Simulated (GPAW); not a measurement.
**BaF2 (Fm-3m): how ε∞ follows the gap**

The empty bands of BaF2 (Fm-3m) are shifted up rigidly by Δ, and ε∞ is computed for each shift.

Cell: a, b, c = 4.384, 4.384, 4.384 Å (primitive vectors), 3 atoms.

Method: GPAW 26.7.0, PBE, RPA, k-mesh 9×9×9, local fields up to 70 eV, Lorentzian half width 0.12 eV.

Launch of the response step: `OMP_NUM_THREADS=1 python df.py`. The series took 3.3 min in all, its band step included, on 1 thread of Arm Neoverse V1, on a shared host.

```tsv
Δ (eV)	ε∞
0.00	2.251
0.25	2.228
0.50	2.207
0.75	2.186
1.00	?
1.50	2.129
2.00	2.094
3.00	2.031
```

With one effective transition at E₀ and fixed dipole strength, ε∞ − 1 = A/(E₀ + Δ), so 1/(ε∞ − 1) is linear in Δ.

Working, on the rows shown:

| x = Δ (eV) | y = 1/(ε∞ − 1) |
| --- | --- |
| 0 | 0.799361 |
| 0.25 | 0.814332 |
| 0.5 | 0.8285 |
| 0.75 | 0.84317 |
| 1.5 | 0.88574 |
| 2 | 0.914077 |
| 3 | 0.969932 |

Means: x̄ = 1.1429, ȳ = 0.86502. Σ(x − x̄)(y − ȳ) = 0.3966, Σ(x − x̄)² = 6.982. Slope = 0.3966 / 6.982 = 0.05681; intercept = ȳ − slope · x̄ = 0.80009. Turned back into ε∞, the line misses the rows shown by at most 0.0011.

Q: What does the fit predict for the withheld row, and how well does it do?

A: At x = 1 the line gives y = 0.8569, that is 2.167. The run gave 2.166, so the interpolation is off by 0.001, 0.5 % of the range in the table.

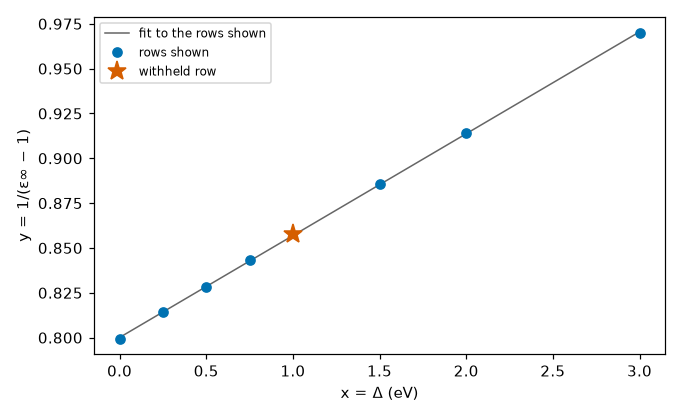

Refitted with all rows, the slope is 0.0568 and the intercept 0.8002. These give E₀ = intercept/slope = 14.1 eV, far above the least direct gap of 6.87 eV: most of the screening comes from transitions well over the edge. Over the first step ε∞ falls by 4 % per eV. Excitons are left out; PBE gaps are as a rule too small. The values come from a sum over the points of one k-mesh and carry its error, which grows as the direct gap shrinks. This version of GPAW has incomplete matrix elements in the optical limit, which can lower ε − 1 by up to a tenth where first-row anions or d states rule. Spin-orbit coupling is left out.

[Logs are printed without paths, hosts, clocks, repeated set-up lines and the standing remarks that a program may print on its own settings, such as how far it seeks lower states.]
